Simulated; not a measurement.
# A ladder of settings on liquid (K,Li)2CO3 at 1000 K (114 atoms)

One fixed geometry of liquid (K,Li)2CO3 at 1000 K (114 atoms) is solved on a ladder of settings. A setting counts as converged where the r.m.s. difference of forces stays under 1 % of the r.m.s. force.

Program: an electronic-structure code. Level of theory: Kohn-Sham DFT, PBE, PAW (set soft_2), plane waves. Results are calculated unless marked as measured.

## (1) Starting point

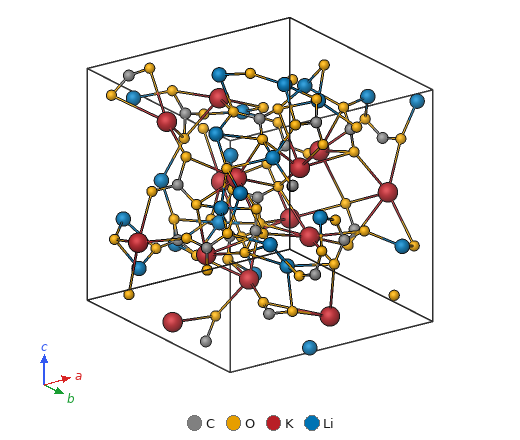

Start, viewed from a free direction; carbon grey, oxygen orange, potassium red, lithium blue. Bonds to atoms that aren't drawn are left out. Some periodic images of atoms are drawn too.

The cell holds 114 atoms: 19 C, 57 O, 14 K and 24 Li. Cell: a = 11.746 Å, b = 11.746 Å, c = 11.746 Å, α = 90.0°, β = 90.0°, γ = 90.0°. 14 K+, 24 Li+, 19 CO3 2- placed at random, at 1.9 g/cm³; overlaps pushed apart, then 10 ps at 1400 K with harmonic planar carbonate ions with charges +1 on C and -1 on O; Joung-Cheatham ions (J. Phys. Chem. B 112, 9020 (2008)); charges of ions scaled by 0.8. Snapshot after 20 ps at 1000 K and fixed volume. The starting density is a measured one.

What the set-up can't give: The network of bonds at the start is that of the classical potential that made the cell, and needn't be the one that DFT or experiment would give. Only the Γ point is sampled, in a cell whose shortest periodic width is 12 Å.

## (2) Plane-wave single point

This run is the reference for what follows, at a cutoff of 420 eV.

input.yaml reads:

```yaml
crystal:
  lattice:
    - [11.7456, 0.0, 0.0]
    - [0.0, 11.7456, 0.0]
    - [0.0, 0.0, 11.7456]
  atoms:
    - { symbol: C, position: [0.3633, 0.1179, 0.45497] }
    - { symbol: O, position: [0.29484, 0.03402, 0.415] }
    - { symbol: O, position: [0.40287, 0.12035, 0.56771] }
    - { symbol: O, position: [0.41166, 0.18058, 0.37875] }
    - { symbol: C, position: [0.89035, 0.57996, 0.72313] }
    - { symbol: O, position: [0.85636, 0.57921, 0.82511] }
    - { symbol: O, position: [0.85616, 0.65283, 0.65552] }
    - { symbol: O, position: [0.96551, 0.51657, 0.69556] }
    - { symbol: C, position: [0.03678, 0.77847, 0.0564] }
    - { symbol: O, position: [0.09845, 0.75915, 0.1472] }
    - { symbol: O, position: [0.9356, 0.82168, 0.07154] }
    - { symbol: O, position: [0.05096, 0.73998, 0.96079] }
    - { symbol: C, position: [0.13852, 0.80104, 0.4958] }
    - { symbol: O, position: [0.14044, 0.78504, 0.39087] }
    - { symbol: O, position: [0.1272, 0.89892, 0.52535] }
    - { symbol: O, position: [0.10772, 0.71394, 0.54823] }
    - { symbol: C, position: [0.15667, 0.06878, 0.95651] }
    - { symbol: O, position: [0.1145, 0.12912, 0.03912] }
    - { symbol: O, position: [0.09242, 0.03836, 0.87608] }
    - { symbol: O, position: [0.25945, 0.069, 0.96578] }
    - { symbol: C, position: [0.96463, 0.07016, 0.30421] }
    - { symbol: O, position: [0.90523, 0.14947, 0.33851] }
    - { symbol: O, position: [0.06397, 0.10048, 0.27962] }
    - { symbol: O, position: [0.93573, 0.96132, 0.32855] }
    - { symbol: C, position: [0.85025, 0.59352, 0.25826] }
    - { symbol: O, position: [0.87154, 0.50119, 0.31008] }
    - { symbol: O, position: [0.88504, 0.68389, 0.31784] }
    - { symbol: O, position: [0.78735, 0.61203, 0.17341] }
    - { symbol: C, position: [0.98445, 0.20653, 0.6155] }
    - { symbol: O, position: [0.95592, 0.29429, 0.55305] }
    - { symbol: O, position: [0.97523, 0.22196, 0.72274] }
    - { symbol: O, position: [0.94925, 0.11119, 0.58274] }
    - { symbol: C, position: [0.64902, 0.95055, 0.45931] }
    - { symbol: O, position: [0.64955, 0.05536, 0.44237] }
    - { symbol: O, position: [0.63454, 0.9092, 0.56085] }
    - { symbol: O, position: [0.6604, 0.88926, 0.36956] }
    - { symbol: C, position: [0.5615, 0.03984, 0.11462] }
    - { symbol: O, position: [0.64258, 0.07073, 0.16877] }
    - { symbol: O, position: [0.47429, 0.02227, 0.16973] }
    - { symbol: O, position: [0.57858, 0.01917, 0.00874] }
    - { symbol: C, position: [0.79749, 0.93652, 0.817] }
    - { symbol: O, position: [0.76223, 0.86431, 0.88441] }
    - { symbol: O, position: [0.89903, 0.91974, 0.78607] }
    - { symbol: O, position: [0.77706, 0.03924, 0.82054] }
    - { symbol: C, position: [0.42415, 0.59142, 0.53572] }
    - { symbol: O, position: [0.34136, 0.53416, 0.56968] }
    - { symbol: O, position: [0.53718, 0.57521, 0.55237] }
    - { symbol: O, position: [0.39922, 0.64363, 0.44371] }
    - { symbol: C, position: [0.39255, 0.82927, 0.83952] }
    - { symbol: O, position: [0.36366, 0.8203, 0.94259] }
    - { symbol: O, position: [0.44834, 0.91127, 0.81826] }
    - { symbol: O, position: [0.34686, 0.76614, 0.75192] }
    - { symbol: C, position: [0.12472, 0.45783, 0.37461] }
    - { symbol: O, position: [0.15706, 0.54227, 0.32816] }
    - { symbol: O, position: [0.07697, 0.37234, 0.32194] }
    - { symbol: O, position: [0.09713, 0.46967, 0.47444] }
    - { symbol: C, position: [0.59405, 0.33582, 0.27375] }
    - { symbol: O, position: [0.55767, 0.44023, 0.30205] }
    - { symbol: O, position: [0.63948, 0.27729, 0.34001] }
    - { symbol: O, position: [0.56362, 0.30386, 0.17621] }
    - { symbol: C, position: [0.87155, 0.35966, 0.03116] }
    - { symbol: O, position: [0.90903, 0.36917, 0.93091] }
    - { symbol: O, position: [0.76769, 0.39555, 0.05983] }
    - { symbol: O, position: [0.93977, 0.30764, 0.10134] }
    - { symbol: C, position: [0.19954, 0.40368, 0.88761] }
    - { symbol: O, position: [0.22583, 0.49592, 0.90822] }
    - { symbol: O, position: [0.18822, 0.32815, 0.96515] }
    - { symbol: O, position: [0.20414, 0.38932, 0.77505] }
    - { symbol: C, position: [0.68972, 0.22784, 0.70302] }
    - { symbol: O, position: [0.71706, 0.31748, 0.76716] }
    - { symbol: O, position: [0.59733, 0.17495, 0.73617] }
    - { symbol: O, position: [0.70989, 0.21922, 0.60649] }
    - { symbol: C, position: [0.49661, 0.56825, 0.00891] }
    - { symbol: O, position: [0.59891, 0.58658, 0.00295] }
    - { symbol: O, position: [0.46312, 0.57488, 0.90883] }
    - { symbol: O, position: [0.43471, 0.61552, 0.08644] }
    - { symbol: K, position: [0.24331, 0.01162, 0.19822] }
    - { symbol: K, position: [0.50361, 0.33283, 0.52036] }
    [... 30 atom lines left out ...]
    - { symbol: Li, position: [0.07842, 0.40776, 0.62652] }
    - { symbol: Li, position: [0.07243, 0.2591, 0.20173] }
    - { symbol: Li, position: [0.80922, 0.15171, 0.48435] }
    - { symbol: Li, position: [0.13054, 0.9861, 0.39017] }
    - { symbol: Li, position: [0.05741, 0.24212, 0.93521] }
    - { symbol: Li, position: [0.64474, 0.48531, 0.1569] }
kpoints:
  mp_grid: { grid: [1, 1, 1] }
hamiltonian:
  xc: pbe
scf:
  occupations: { method: fixed }
output:
  forces: true
  stress: true
  populations: intrinsic
  dos:
    method: { smearing: { sigma: 0.08 } }
    de: 0.1
    projected: { site_lists: { C: [C], K: [K], Li: [Li], O: [O] } }
  eigenvalues: true
  write_density: true
  write_potential: true
  volumetric_format: npy
  elf: true
```

Run with:

```bash
dft run input.yaml --threads 4 --pin off --max-ram 8192MiB --backend cpu --events-out ev --progress --plain --runs-dir out
```

Numbers of over 12 decimals in the logs are rounded to 6 here.

Output:

```text
Engine: dft, x86_64-unknown-linux-gnu
Pseudopotentials: kind: paw
Pseudopotential: C, paw, valence charge 4, recommended cutoff 420 eV (normal), C.paw
Pseudopotential: O, paw, valence charge 6, recommended cutoff 420 eV (normal), O.paw
Pseudopotential: K, paw, valence charge 9, recommended cutoff 420 eV (normal), K.paw
Pseudopotential: Li, paw, valence charge 3, recommended cutoff 420 eV (normal), Li.paw
Functional definition: PBE
  parameter kappa = 0.804
  parameter beta = 0.066725
  exchange = pbe_x(kappa = kappa, mu = beta*pi^2/3)
  correlation = pbe_c(beta = beta)
Crystal: 114 atoms, lattice volume = 1620.413 Å³
Basis set: ecut = 420 eV, 31559 PW (Γ), exchange–correlation on 160×160×160 points (8 copies of the dense FFT grid, shifted against one another)
Bands: 422, of which v1, the nominal top of the filled ones, is band 308 counted from 1 (307 counted from 0)
Symmetry: 1 space group operations
Space group: P1 (ITA 1), of the structure as read, at distance tolerance 1.2e-4 Å
k-points: 1
Non-local potential: C, projectors of the file, l = 0: 2, l = 1: 2, l = 2: 1
Non-local potential: O, projectors of the file, l = 0: 2, l = 1: 2, l = 2: 1
Non-local potential: K, projectors of the file, l = 0: 3, l = 1: 2, l = 2: 2
Non-local potential: Li, projectors of the file, l = 0: 3, l = 1: 2, l = 2: 1
PAW form: soft (Blöchl's): semilocal exchange-correlation on the pseudo side does not see the compensation charge
PAW one-centre angular grid: C, 110 points (default); XC on 64 Gauss nodes
PAW one-centre angular grid: O, 110 points (default); XC on 64 Gauss nodes
PAW one-centre angular grid: K, 110 points (default); XC on 64 Gauss nodes
PAW one-centre angular grid: Li, 110 points (default); XC on 64 Gauss nodes
Initial density: superposition of atomic densities (neutral atoms: chi_scale 0, normalization atom), corrected by the library's trained network
Initial wavefunctions: pseudopotential atomic-orbital guess
Functional: x = pbe(κ = 0.804, μ = 0.219515), c = pbe(β = 0.066725)
SCF iter   1: F=—  HF=-63593.641167 eV  |F-HF|=—  |Δ(HF+E_count)|=         —  Δρ=3.06e-3  dr2=3.03e-1  ethr=1.77e-3  ⟨swp⟩=5.0  Hψ=1469  notcnv=0  defer=112
preconditioner: auto → Resta (q_TF=auto, 2.322 Å⁻¹)  ε∞=2.9  [insulator: Δε(μ)=2.383 eV  Ē_g=15.590 eV  n_scr=340 (ndim 8)  ℏωp=21.4 eV  f_vac=0.195  ε∞_Penn≈2.9]
SCF iter   2: F=—  HF=-63593.586806 eV  |F-HF|=—  |Δ(HF+E_count)|=   5.44e-2  Δρ=1.55e-3  dr2=7.71e-2  ethr=4.93e-5  ⟨swp⟩=2.0  Hψ=750  notcnv=0  defer=112
SCF iter   3: F=—  HF=-63593.583392 eV  |F-HF|=—  |Δ(HF+E_count)|=   3.41e-3  Δρ=8.47e-4  dr2=2.58e-2  ethr=1.25e-5  ⟨swp⟩=3.0  Hψ=576  notcnv=0  defer=112
SCF iter   4: F=—  HF=-63593.579562 eV  |F-HF|=—  |Δ(HF+E_count)|=   3.83e-3  Δρ=4.21e-4  dr2=3.71e-3  ethr=4.19e-6  ⟨swp⟩=3.0  Hψ=574  notcnv=0  defer=112
SCF iter   5: F=—  HF=-63593.579368 eV  |F-HF|=—  |Δ(HF+E_count)|=   1.94e-4  Δρ=2.17e-4  dr2=6.99e-4  ethr=6.02e-7  ⟨swp⟩=2.0  Hψ=744  notcnv=0  defer=112
SCF iter   6: F=—  HF=-63593.579451 eV  |F-HF|=—  |Δ(HF+E_count)|=   8.38e-5  Δρ=7.12e-5  dr2=7.55e-5  ethr=1.13e-7  ⟨swp⟩=2.0  Hψ=573  notcnv=0  defer=112
SCF iter   7: F=—  HF=-63593.579387 eV  |F-HF|=—  |Δ(HF+E_count)|=   6.48e-5  Δρ=3.01e-5  dr2=1.37e-5  ethr=1.23e-8  ⟨swp⟩=2.0  Hψ=619  notcnv=0  defer=111
SCF iter   8: F=—  HF=-63593.579389 eV  |F-HF|=—  |Δ(HF+E_count)|=   2.34e-6  Δρ=1.24e-5  dr2=2.42e-6  ethr=2.22e-9  ⟨swp⟩=2.0  Hψ=572  notcnv=0  defer=112
SCF iter   9: F=—  HF=-63593.579390 eV  |F-HF|=—  |Δ(HF+E_count)|=   1.37e-6  Δρ=4.47e-6  dr2=3.45e-7  ethr=3.93e-10  ⟨swp⟩=2.0  Hψ=568  notcnv=0  defer=112
SCF iter  10: F=-63593.579391 eV  HF=-63593.579391 eV  |F-HF|=2.34e-8  |Δ(HF+E_count)|=   2.26e-7  Δρ=2.56e-6  dr2=9.87e-8  ethr=1.62e-11  ⟨swp⟩=22.0  Hψ=4098  notcnv=0
SCF 1 converged in 10 iterations: F = -63593.579391 eV  dr2 = 9.87e-8
  greatest PAW one-centre occupation: 1.000 electrons in one spin orbital (limit 2), on the Li atom at site 93 (counted from 0), in its partial waves of l = 0
SCF converged after 10 iterations
Free energy (F): -63593.579391 eV
Harris-Foulkes:  -63593.579391 eV  (|F-HF|=2.34e-8)
Internal energy: -63593.579391 eV  (E = F + TS)
E sigma→0 (E₀):  -63593.579391 eV
Fermi energy:    3.555018 eV
--- Per-component energies (eV) ---
  E_band       = -6069.914756
  E_kinetic    = 15932.213124
  E_local      = -47305.131356  (includes V_loc(G=0)·N_el)
  E_nonlocal   = 2664.871124
  E_hartree    = 17352.593403
  E_xc         = -7282.816400
  E_vxc        = -9153.030881  (∫ρ·V_xc dr)
  E_paw        = -22381.542244  (= ΣΔE_a)
  E_vpaw       = -2914.157366  (= ΣTr[D̂ρ^β])
  E_aug_tail   = 0.143060  (compensation charges beyond the density's cutoff)
  E_ewald      = -22573.910102
  E_smearing   = -0.000000  (= −TS)
  E_closure    = -0.000000  (closes the sum)
  Σ components = -63593.579391   (vs F -63593.579391, Δ=0.00e0)
--- Forces (eV/Å), atoms counted from 1 ---
  atom   1  C      1.07128757    -2.61197699     0.36157753
  atom   2  O      0.80735467     1.99417469     1.75570424
  atom   3  O     -1.51318436    -0.11047835    -3.54317341
  atom   4  O     -0.42337693     0.81724875     0.63370343
  atom   5  C     -0.37974083     1.94219736     0.82468727
  atom   6  O     -2.53313650     0.13914360     4.13346479
  atom   7  O     -2.66858892     3.32150375    -3.08040748
  atom   8  O      4.59446547    -5.64226629    -1.83051557
  atom   9  C     -2.17027475     0.06468189     3.96258953
  atom  10  O      0.60305930     0.42474313    -0.84725997
  atom  11  O     -0.85980327     2.04202939     0.55745622
  atom  12  O      2.35022090    -2.03818777    -4.38967084
  atom  13  C     -3.10456555    -1.39462897    -2.54228629
  atom  14  O      2.07030214    -0.28377422    -5.98690056
[...]
atom 113  Li    -0.20996790    -0.00451532     0.27465903
  atom 114  Li     0.31997828     0.48082675    -0.77993612
  max |Σ_I F_I| component: 9.37e-5 eV/Å
--- Stress (GPa, compression-positive) ---
        4.465936      -0.197754      -1.994470
       -0.197753       6.810440       0.095038
       -1.994468       0.095038       7.790554
  P = ⅓ Tr σ = 6.3556 GPa (63.556 kbar)
--- Band table (eV) ---
  k-point 0: bands = ["-43.4836", "-42.8952", "-42.7777", "-42.6530", [... 406 levels ...], "11.4530", "11.4891", "11.4921", "11.5622", "11.6225", "11.6753", "11.7010", "11.7271", "11.7837", "11.8346", "11.8608", "11.8858"]
--- intrinsic populations: 114 sites ---
  site symbol       q [e]
     0      C      3.4082
     1      O      6.7507
     2      O      6.7816
[...]
113     Li      2.2447
  spilling = -0.000000 (of n_electrons = 616.000000)
```

It took 13 s on 4 threads of Intel Xeon 6975P-C (Granite Rapids), shared host; peak memory 2.2 GiB.

The run gave:

```yaml
free_energy: -63593.5794 eV
free_energy_per_atom: -557.8384 eV/atom
scf_cycles: 10
pressure: 6.356 GPa
r_m_s_force_component: 2.487 eV/Å
longest_force: 12.87 eV/Å
fermi_energy: 3.555 eV
spacing_of_highest_filled_and_lowest_empty_level: 1.778 eV
```

The r.m.s. force component of 2.5 eV/Å and the pressure of 6.4 GPa set the scale for the differences below.

(Part 1 of 3 ends here.)

[Logs are printed without paths, hosts, clocks, repeated set-up lines and the standing remarks that a program may print on its own settings, such as how far it seeks lower states.]

[Hosts, paths, dates, database ids (printed as entryN), source tags and the programs' standing remarks are cut or masked in the printed files.]
